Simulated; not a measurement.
# The band structure of SnBr₂

A single layer of SnBr₂ with a hexagonal cell, 3.3 Å from its lowest to its highest nuclei, with a = 4.375 Å in the plane. The bands below were computed with PBE (a plane-wave cutoff of 420 eV and 7 × 7 × 1 k-points). Zero is the top of the valence band.

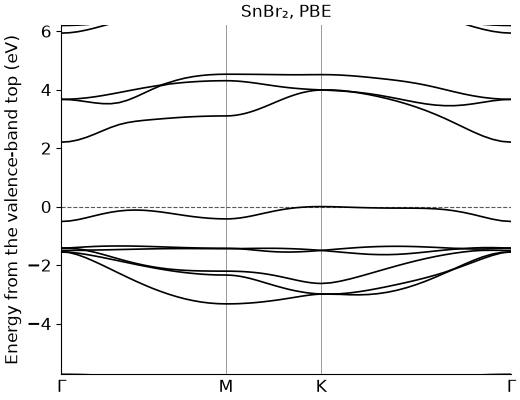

**Where on the path is the highest filled state?** At K.

**Where does the lowest empty state lie?** At Γ.

**Is the gap on this path direct, and how large is it?** Indirect, 2.20 eV; the smallest vertical gap is 2.71 eV.

PBE as a rule gives too small a gap, so the measured one is probably larger. Spin–orbit coupling is left out.

Measured cost: 2.2 s on 4 threads of Intel Xeon 6975P-C (Granite Rapids), shared host (SCF and bands, PBE, SnBr2, 3 atoms, k-mesh 7×7×1, cutoff 420 eV).
